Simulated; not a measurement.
# Neighbours in CaSe, shell by shell

CaSe (space group Fm3̄m, No. 225), with a = 5.869 Å. This is the relaxed structure, by PBEsol.

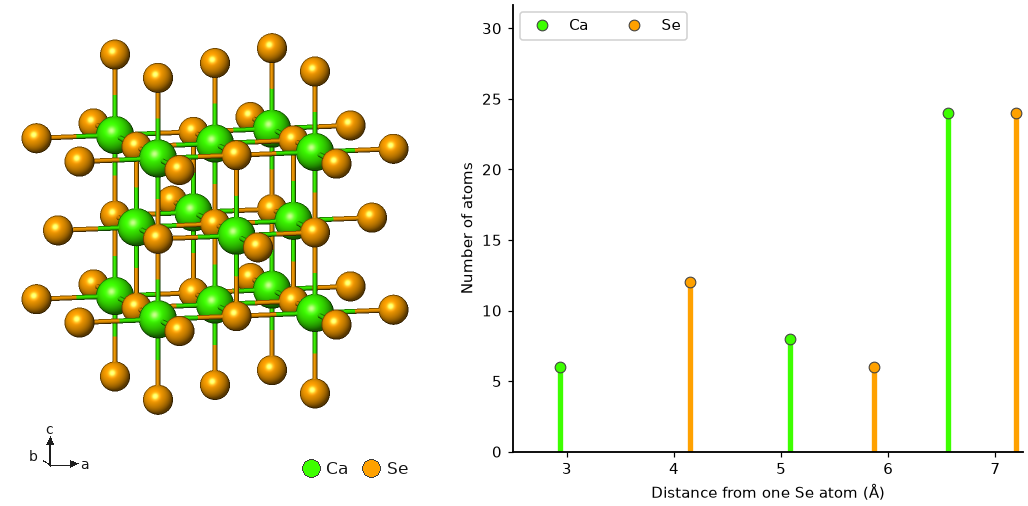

Counting outward from one Se, the atoms come in shells: 6 Ca at 2.93 Å, 12 Se at 4.15 Å, 8 Ca at 5.08 Å and 6 Se at 5.87 Å. These are the distances at which a pair distribution function of the crystal peaks. The nearest other Se atoms lie 4.15 Å away, 1.41 times as far as the first shell.

| distance (Å) | element | atoms |
| --- | --- | --- |
| 2.934 | Ca | 6 |
| 4.150 | Se | 12 |
| 5.083 | Ca | 8 |
| 5.869 | Se | 6 |
| 6.562 | Ca | 24 |
| 7.188 | Se | 24 |

Cost of the run (cell relaxation, PBEsol, CaSe, 2 atoms, k-mesh 8×8×8, cutoff 420 eV): 2.3 s of wall time on 4 threads of Arm Neoverse V1, shared host.
